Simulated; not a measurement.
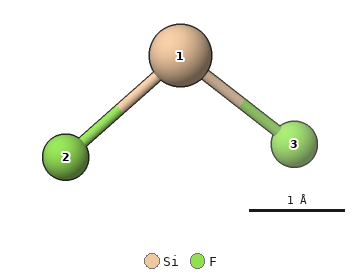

Fig. 1: The input geometry (ball-and-stick view, seen at a tilt; atoms are numbered from 1 in the order of the input).

Geometry relaxation, with input and output: SiF2

The run: geometry relaxation of SiF2. Method and program: RKS PBE0-D4/def2-TZVP.

Figures and captions count atoms from 1; the log counts them from 0 in places.

## The input
```yaml
crystal:
  periodic: [false, false, false]
  atoms:
    - {symbol: Si, position_ang: [1.241597, 1.685020, -1.820406]}
    - {symbol: F, position_ang: [1.541385, 1.850521, -0.242928]}
    - {symbol: F, position_ang: [2.234899, 0.467026, -2.160709]}
basis:
  gaussian: {orbitals: def2-TZVP}
hamiltonian: {xc: pbe0, dispersion: d4}
relax: {f_tol: 0.005, max_steps: 200}
```

Run as:
```bash
dft run in.yaml --threads 8 --pin off --events-out ev --progress --plain --max-ram 19148MiB
```

## Output
```
Functional definition: PBE0
  name "PBE0"
  cite "Adamo & Barone, J. Chem. Phys. 110, 6158 (1999) doi:10.1063/1.478522"
  cite "Perdew, Burke & Ernzerhof, Phys. Rev. Lett. 77, 3865 (1996) doi:10.1103/PhysRevLett.77.3865"
  parent pbe
  parameter a = 0.25
  parameter kappa = 0.804
  parameter beta = 0.06672455060314922
  exchange = (1 - a)*pbe_x(kappa = kappa, mu = beta*pi^2/3) + a*exact_x
  correlation = pbe_c(beta = beta)
580 factors; their error is unknown
mean field evaluation 1: about -13304.9899 eV, gradient 4.6e1 eV
mean field evaluation 2: about -13298.8150 eV, gradient 8.1e1 eV
mean field evaluation 4: about -13307.9420 eV, gradient 6.7e-1 eV
mean field evaluation 8: about -13308.0007 eV, gradient 1.1e-2 eV
mean field -13308.00074547 eV, -489.0600069093 hartree, gradient 3.7e-5 eV, S^2 0.000000; 0 other end points of the search recorded, 0 dependent functions left out
the calculation of the forces begins
reference -13308.00076349 eV, -489.0600075712 hartree; 16, 16 occupied and 83, 83 virtual orbitals, 580 factors
relax step   1: F+E_penalty+E_count = -13308.03055555 eV  Δ(F+E_penalty+E_count) = +0.000e0 eV  max|allowed force component| = 3.732e-1 eV/Å  Δτ_max = 0.0000 Å  (24 SCF iters, accepted)
these checks for a lower state are left out or cut short: starts, cluster_reference, orbital_swaps, neighbouring_geometries, increment
580 factors; their error is unknown
mean field evaluation 16: about -13307.9449 eV, gradient 3.9e-4 eV
mean field -13308.00298481 eV, -489.0600892033 hartree, gradient 2.1e-5 eV, S^2 0.000000; 0 other end points of the search recorded, 0 dependent functions left out
the calculation of the forces begins
reference -13308.00300282 eV, -489.0600898651 hartree; 16, 16 occupied and 83, 83 virtual orbitals, 580 factors
relax step   2: F+E_penalty+E_count = -13308.03279903 eV  Δ(F+E_penalty+E_count) = -2.243e-3 eV  max|allowed force component| = 2.408e-1 eV/Å  Δτ_max = 0.0038 Å  (28 SCF iters, accepted)
these checks for a lower state are left out or cut short: starts, cluster_reference, orbital_swaps, neighbouring_geometries, increment
580 factors; their error is unknown
mean field -13308.00449282 eV, -489.0601446218 hartree, gradient 2.1e-5 eV, S^2 0.000000; 0 other end points of the search recorded, 0 dependent functions left out
the calculation of the forces begins
reference -13308.00451083 eV, -489.0601452836 hartree; 16, 16 occupied and 83, 83 virtual orbitals, 580 factors
relax step   3: F+E_penalty+E_count = -13308.03431444 eV  Δ(F+E_penalty+E_count) = -1.515e-3 eV  max|allowed force component| = 5.390e-4 eV/Å  Δτ_max = 0.0065 Å  (28 SCF iters, accepted)
580 factors; their error is unknown
mean field evaluation 32: about -13308.0045 eV, gradient 2.2e-5 eV
```

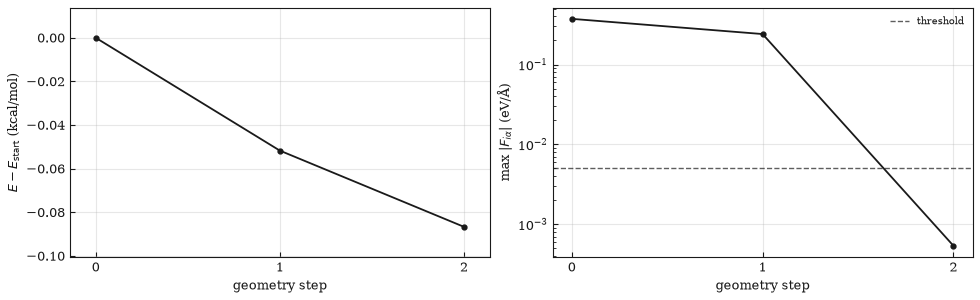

Fig. 2: Progress of the relaxation, step by step (the first geometry is step 0 here and step 1 in the log). The energy falls by 0.09 kcal/mol in 2 geometry steps. Largest force component: 0.37 eV/Å at the start, 0.00054 eV/Å at the end. Si1 moves most after the best rigid fit: 0.010 Å. By element the largest moves are Si 0.010 Å, F 0.006 Å. Distances before and after: Si1–F2 1.614 → 1.601 Å. (Atoms are counted from 1 in the order of the input.)

```
mean field -13308.00449282 eV, -489.0601446218 hartree, gradient 2.2e-5 eV, S^2 0.000000; 1 other end points of the search recorded, 0 dependent functions left out
the calculation of the forces begins
reference -13308.00451083 eV, -489.0601452836 hartree; 16, 16 occupied and 83, 83 virtual orbitals, 580 factors
Total energy: -13308.03433245 eV, -489.0612412077 hartree
Atom 0 at     1.247278     1.681105    -1.812734 Å, force     0.000379    -0.000278     0.000462 eV/Å
Atom 1 at     1.537988     1.852932    -0.247295 Å, force    -0.000112    -0.000046    -0.000539 eV/Å
Atom 2 at     2.232615     0.468530    -2.164014 Å, force    -0.000268     0.000324     0.000077 eV/Å
Dipole moment:    -0.141139     0.115112    -0.134297 e Å
```

## Trajectory as extended XYZ (Å, eV, eV/Å), 3 frames, from step=1 to step=3
```
3
Properties=species:S:1:pos:R:3:forces:R:3 step=1 energy=-13308.03056
Si    1.2416    1.6850   -1.8204    0.2492  -0.1601   0.3732
F     1.5414    1.8505   -0.2429   -0.1035  -0.0020  -0.3708
F     2.2349    0.4670   -2.1607   -0.1458   0.1621  -0.0025
3
Properties=species:S:1:pos:R:3:forces:R:3 step=2 energy=-13308.03280
Si    1.2437    1.6835   -1.8176    0.1571  -0.0992   0.2408
F     1.5401    1.8514   -0.2445   -0.0659  -0.0024  -0.2396
F     2.2340    0.4676   -2.1620   -0.0913   0.1016  -0.0011
3
Properties=species:S:1:pos:R:3:forces:R:3 step=3 energy=-13308.03431
Si    1.2473    1.6811   -1.8127    0.0004  -0.0003   0.0005
F     1.5380    1.8529   -0.2473   -0.0001   0.0000  -0.0005
F     2.2326    0.4685   -2.1640   -0.0003   0.0003   0.0001
```

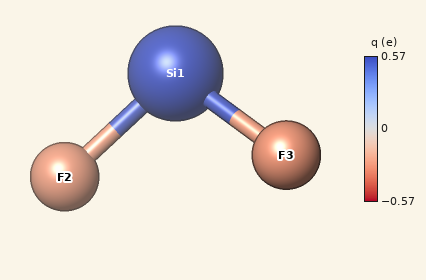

Fig. 3: Mulliken charges, as the colour of each atom (ball-and-stick view, seen at a tilt; atoms are numbered from 1 in the order of the input; Mulliken charges depend strongly on the basis). By element: Si +0.54 and F −0.27 e.

## Summary

- outcome: converged
- total energy: −13308.0343 eV
- mean-field energy: −13308.0045 eV
- dispersion energy: −0.0298 eV
- SCF solution under orbital rotations: stable
- largest force (length of the vector) at the end: 0.001 eV/Å
- dipole moment: 1.09 D
- hardware: 8 threads of Intel Xeon, 31 GiB of memory available, shared host
- wall time: 1.4 s (CPU time 7.6 s)
- peak memory: 0.6 GiB
